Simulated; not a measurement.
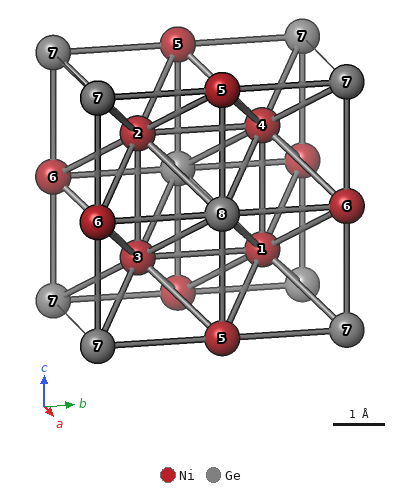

The input geometry (ball-and-stick view of the cell of the calculation, seen slightly off an axis; atoms are numbered from 1 in the order of the input). Near neighbours in the crystal (not all of them lie inside the picture): Ni has 4 Ge at 2.53 Å and 8 Ni at 2.53 Å; Ge has 12 Ni at 2.53 Å.

Single-point calculation, with input and output: Ni$_{3}$Ge

System: Ni$_{3}$Ge (8 atoms in the cell).
Method: DFT PBE, scalar-relativistic, plane waves, PAW, no spin polarisation.

The structure derives from a Materials Project entry. It belongs to a series of runs on one base structure; here: the reference on a denser mesh. Figures and captions count atoms from 1; the log counts them from 0 in places.

### Input file
```yaml
crystal:
  lattice:
    - [3.577917211, 0.0, 0.0]
    - [0.0, 5.0599390449, 0.0]
    - [0.0, 0.0, 5.0599390449]
  atoms:
    - { symbol: Ni, position: [0.5, 0.75, 0.25] }
    - { symbol: Ni, position: [0.5, 0.25, 0.75] }
    - { symbol: Ni, position: [0.5, 0.25, 0.25] }
    - { symbol: Ni, position: [0.5, 0.75, 0.75] }
    - { symbol: Ni, position: [0.0, 0.5, 1.0] }
    - { symbol: Ni, position: [0.0, 1.0, 0.5] }
    - { symbol: Ge, position: [0.0, 0.0, 0.0] }
    - { symbol: Ge, position: [0.0, 0.5, 0.5] }
basis:
  ecutwfc: 420
kpoints:
  mp_grid: { grid: [16, 12, 16] }
hamiltonian:
  xc: pbe
scf:
  occupations: { method: gaussian, width: 0.1 }
output:
  forces: true
  stress: true
  eigenvalues: true
```

Launch command:
```bash
dft run input.yaml --threads 4 --pin off --max-ram 11264MiB --backend cpu --events-out ev --progress --plain --runs-dir out
```

### Output
```
Warning: crystal.symmetry: narrowed to the stabiliser of the k-point mesh — unitary ops 32 → 16; excluded 16 operations that carry a point of the 16×12×16 mesh (shift [0, 0, 0]) off the mesh (the run samples exactly the mesh kpoints.mp_grid names, as under crystal.symmetry.detect: false, and its converged state has the mesh's symmetry, not the crystal's; ε∞, the Born charges and the force constants of a linear response (`dielectric:` by the response, `phonons.method: dfpt`) are averaged over those of the crystal's operations that the state keeps within a tolerance, where `mesh_tensors`, `unaveraged_element` or `gamma_mean_max_change_ev_ang2` stands beside them; a row that `dielectric.field_direction` solves alone is averaged likewise, with nothing beside; a Γ-centred mesh of equal divisions is mapped onto itself by every operation and keeps the whole group, as does a half-shifted one under kpoints.further_shifts: images)
Engine: dft, aarch64-unknown-linux-gnu
Pseudopotentials: kind: paw
Pseudopotential: Ni, paw, valence charge 18, recommended cutoff 420 eV (normal), Ni.paw
Pseudopotential: Ge, paw, valence charge 14, recommended cutoff 420 eV (normal), Ge.paw
Functional definition: PBE
  parameter kappa = 0.804
  parameter beta = 0.06672455060314922
  exchange = pbe_x(kappa = kappa, mu = beta*pi^2/3)
  correlation = pbe_c(beta = beta)
Crystal: 8 atoms, lattice volume = 91.605 Å³
Basis set: ecut = 420 eV, 1783 PW (Γ), exchange–correlation on 48×72×72 points (8 copies of the dense FFT grid, shifted against one another)
Bands: 82, of which v1, the nominal top of the filled ones, is band 68 counted from 1 (67 counted from 0)
Symmetry: 16 space group operations
k-points: 567 of 3072
Non-local potential: Ni, projectors of the file, l = 0: 3, l = 1: 2, l = 2: 3, l = 3: 1
Non-local potential: Ge, projectors of the file, l = 0: 2, l = 1: 2, l = 2: 3, l = 3: 1
PAW form: soft (Blöchl's): semilocal exchange-correlation on the pseudo side does not see the compensation charge
PAW one-centre angular grid: Ni, 590 points (default); XC on 64 Gauss nodes
PAW one-centre angular grid: Ge, 590 points (default); XC on 64 Gauss nodes
Initial density: superposition of atomic densities (neutral atoms: chi_scale 0, normalization atom), corrected by the library's trained network
Initial wavefunctions: pseudopotential atomic-orbital guess
Functional: x = pbe(κ = 0.804, μ = 0.2195149727645171), c = pbe(β = 0.06672455060314922)
SCF iter   1: F=—  HF=-43630.580224 eV  |F-HF|=—  |Δ(HF+E_count)|=         —  Δρ=4.49e-3  dr2=1.78e-2  ethr=1.77e-3  ⟨swp⟩=5.1  Hψ=139939  notcnv=0  defer=1557
preconditioner: auto → Kerker (q_TF=auto, 2.914 Å⁻¹)  [metal: Δε(μ)=0.002 eV  Ē_g=12.940 eV  σ=0.100 eV  W_gap=0.01  n_scr=38 (ndim 8)  ℏωp=36.4 eV  f_vac=0.000  D(μ)=4.18/eV (n_scr^D=38)]
SCF iter   2: F=—  HF=-43630.578876 eV  |F-HF|=—  |Δ(HF+E_count)|=   1.35e-3  Δρ=2.09e-3  dr2=5.98e-3  ethr=1.31e-5  ⟨swp⟩=2.0  Hψ=90089  notcnv=0  defer=1577
SCF iter   3: F=—  HF=-43630.577787 eV  |F-HF|=—  |Δ(HF+E_count)|=   1.09e-3  Δρ=1.16e-3  dr2=1.68e-3  ethr=4.40e-6  ⟨swp⟩=2.0  Hψ=50459  notcnv=0  defer=1577
SCF iter   4: F=—  HF=-43630.577425 eV  |F-HF|=—  |Δ(HF+E_count)|=   3.62e-4  Δρ=2.35e-4  dr2=7.32e-5  ethr=1.23e-6  ⟨swp⟩=2.0  Hψ=57146  notcnv=0  defer=1577
SCF iter   5: F=—  HF=-43630.577413 eV  |F-HF|=—  |Δ(HF+E_count)|=   1.21e-5  Δρ=8.63e-5  dr2=4.82e-6  ethr=5.38e-8  ⟨swp⟩=2.0  Hψ=65638  notcnv=0  defer=1577
SCF iter   6: F=—  HF=-43630.577413 eV  |F-HF|=—  |Δ(HF+E_count)|=   3.35e-8  Δρ=3.18e-5  dr2=5.51e-7  ethr=3.55e-9  ⟨swp⟩=2.0  Hψ=75208  notcnv=0  defer=1577
SCF iter   7: F=—  HF=-43630.577412 eV  |F-HF|=—  |Δ(HF+E_count)|=   4.34e-7  Δρ=1.17e-5  dr2=1.36e-7  ethr=7.35e-11  ⟨swp⟩=9.3  Hψ=218099  notcnv=0
SCF iter   8: F=-43630.577412 eV  HF=-43630.577412 eV  |F-HF|=6.66e-9  |Δ(HF+E_count)|=   4.21e-8  Δρ=3.45e-6  dr2=1.09e-8  ethr=7.35e-11  ⟨swp⟩=4.0  Hψ=144644  notcnv=0
SCF 1 converged in 8 iterations: F = -43630.577412 eV  dr2 = 1.09e-8
  greatest PAW one-centre occupation: 1.001 electrons in one spin orbital (limit 2), on the Ni atom at site 3 (counted from 0), in its partial waves of l = 1
SCF converged after 8 iterations
Free energy (F): -43630.577412 eV
Harris-Foulkes:  -43630.577412 eV  (|F-HF|=6.66e-9)
Internal energy: -43630.555956 eV  (E = F + TS)
E sigma→0 (E₀):  -43630.566684 eV
Entropy (-TS):   -0.021457 eV (-2.682 meV/atom)
Fermi energy:    17.829303 eV
--- Per-component energies (eV) ---
  E_band       = -1774.232459
  E_kinetic    = 1929.877502
  E_local      = -24807.056686  (includes V_loc(G=0)·N_el)
  E_nonlocal   = 4667.608434
  E_hartree    = 10517.360525
  E_xc         = -662.879469
  E_vxc        = -789.659488  (∫ρ·V_xc dr)
  E_paw        = -13835.849823  (= ΣΔE_a)
  E_vpaw       = -3809.721823  (= ΣTr[D̂ρ^β])
  E_aug_tail   = 0.003372  (compensation charges beyond the density's cutoff)
  E_ewald      = -21439.619812
  E_smearing   = -0.021457  (= −TS)
  E_closure    = 0.000000  (closes the sum)
  Σ components = -43630.577412   (vs F -43630.577412, Δ=0.00e0)
--- Forces (eV/Å), atoms counted from 1 ---
  atom   1  Ni    -0.00000000     0.00000000     0.00000000
  atom   2  Ni    -0.00000000     0.00000000     0.00000000
  atom   3  Ni     0.00000000     0.00000000     0.00000000
  atom   4  Ni     0.00000000     0.00000000     0.00000000
  atom   5  Ni     0.00000000    -0.00000000     0.00000000
  atom   6  Ni     0.00000000    -0.00000000     0.00000000
  atom   7  Ge     0.00000000    -0.00000000     0.00000000
  atom   8  Ge     0.00000000     0.00000000     0.00000000
  max |Σ_I F_I| component: 1.28e-27 eV/Å
--- Stress (GPa, compression-positive) ---
       -0.000926      -0.000000      -0.000000
       -0.000000      -0.001793       0.000000
       -0.000000       0.000000      -0.001271
  P = ⅓ Tr σ = -0.0013 GPa (-0.013 kbar)
--- Band table (eV; the first three rows and the last of 567) ---
  k-point 0: bands = ["-85.2093", "-85.1910", "-85.1910", "-85.1910", "-85.1820", "-85.1820", "-45.6985", "-45.6768", "-45.6768", "-45.6767", "-45.6444", "-45.6444", "-45.6431", "-45.6431", "-45.6338", "-45.6338", "-45.6337", "-45.5904", "-45.5686", "-45.5143", "-45.4899", "-45.4899", "-45.4899", "-45.4621", "-6.8447", "-6.8447", "-6.8433", "-6.8322", "-6.8322", "-6.8322", "-6.8322", "-6.8322", "-6.8310", "-6.8094", "5.5644", "8.6505", "11.8341", "11.8341", "13.1591", "14.0534", "14.2075", "14.2075", "14.3758", "14.6131", "14.6131", "14.6131", "15.1809", "15.2914", "15.2915", "15.9222", "15.9222", "16.3907", "16.4489", "16.4489", "16.4489", "16.4888", "16.4888", "16.6563", "16.7816", "16.8874", "16.8874", "16.8875", "16.9254", "16.9468", "17.2584", "17.2585", "17.5494", "17.8555", "17.8555", "17.8555", "18.4209", "18.4209", "21.4224", "23.2933", "24.0274", "24.4478", "24.4478", "26.2484", "26.2484", "27.9846", "27.9846", "28.0506"]
  k-point 1: bands = ["-85.2091", "-85.1923", "-85.1909", "-85.1898", "-85.1821", "-85.1820", "-45.6980", "-45.6767", "-45.6764", "-45.6762", "-45.6446", "-45.6445", "-45.6434", "-45.6430", "-45.6341", "-45.6338", "-45.6336", "-45.5909", "-45.5678", "-45.5140", "-45.4907", "-45.4901", "-45.4898", "-45.4625", "-6.8445", "-6.8443", "-6.8431", "-6.8322", "-6.8322", "-6.8322", "-6.8322", "-6.8322", "-6.8311", "-6.8097", "5.5858", "8.6090", "11.8280", "11.8529", "13.1628", "14.0572", "14.1806", "14.2081", "14.3983", "14.6058", "14.6093", "14.6219", "15.1761", "15.2771", "15.2987", "15.8983", "15.9435", "16.3546", "16.3583", "16.3967", "16.4519", "16.4715", "16.5007", "16.6783", "16.7796", "16.8237", "16.9360", "16.9422", "16.9589", "16.9649", "17.2620", "17.2644", "17.5404", "17.8502", "17.8890", "17.8973", "18.4210", "18.4690", "21.5068", "23.2161", "24.0021", "24.4674", "24.5049", "26.2202", "26.2746", "27.9074", "27.9121", "27.9866"]
  k-point 2: bands = ["-85.2088", "-85.1937", "-85.1907", "-85.1887", "-85.1823", "-85.1821", "-45.6965", "-45.6766", "-45.6756", "-45.6744", "-45.6452", "-45.6449", "-45.6446", "-45.6427", "-45.6350", "-45.6341", "-45.6330", "-45.5924", "-45.5656", "-45.5131", "-45.4931", "-45.4907", "-45.4893", "-45.4637", "-6.8440", "-6.8433", "-6.8425", "-6.8322", "-6.8322", "-6.8322", "-6.8322", "-6.8321", "-6.8314", "-6.8107", "5.6499", "8.4873", "11.8207", "11.9088", "13.1710", "14.0687", "14.1012", "14.2067", "14.4484", "14.5845", "14.5985", "14.6482", "15.1652", "15.2376", "15.3202", "15.8321", "16.0035", "16.1742", "16.1756", "16.4154", "16.4312", "16.4607", "16.5353", "16.6769", "16.7315", "16.7719", "16.9853", "17.0098", "17.0160", "17.0595", "17.2570", "17.2727", "17.5130", "17.8342", "17.9730", "18.0339", "18.4213", "18.6232", "21.7411", "22.9951", "23.9317", "24.5329", "24.6745", "26.1669", "26.3528", "27.4827", "27.7855", "27.8915"]
  k-point 566: bands = ["-85.1910", "-85.1910", "-85.1910", "-85.1910", "-85.1910", "-85.1910", "-45.6984", "-45.6984", "-45.6445", "-45.6445", "-45.6444", "-45.6444", "-45.6431", "-45.6431", "-45.6431", "-45.6431", "-45.5903", "-45.5903", "-45.5686", "-45.5686", "-45.5143", "-45.5143", "-45.4621", "-45.4621", "-6.8433", "-6.8433", "-6.8322", "-6.8322", "-6.8322", "-6.8322", "-6.8310", "-6.8310", "-6.8094", "-6.8094", "8.6505", "8.6505", "11.8341", "11.8341", "11.8341", "11.8341", "14.0534", "14.0534", "14.3758", "14.3758", "15.1809", "15.1809", "15.2914", "15.2914", "15.2915", "15.2915", "15.9222", "15.9222", "15.9222", "15.9222", "16.3907", "16.3907", "16.4888", "16.4888", "16.4888", "16.4888", "16.6563", "16.6563", "16.7816", "16.7816", "16.9254", "16.9254", "16.9468", "16.9468", "18.4208", "18.4208", "18.4209", "18.4209", "23.2933", "23.2933", "24.0274", "24.0274", "26.2484", "26.2484", "26.2484", "26.2484", "27.9846", "27.9846"]
```

### Key numbers

```csv
quantity,value
outcome,converged
space group (tolerance 0.01 Å),Pm-3m (221)
electrons treated,136
free energy,−43630.5774 eV
Fermi energy,17.829 eV
gap on the k-point mesh,none (metallic)
pressure,0.00 GPa
largest force (length of the vector),under 0.001 eV/Å
hardware,"4 threads of Arm Neoverse V2, 24 GiB of memory available, shared host"
wall time,56 s (CPU time 3.7 min)
peak memory,2.7 GiB
```

### Notes

The program warns: the k-point mesh lowers the symmetry that the run can use. The run has no spin polarisation, so a magnetic state may lie lower.
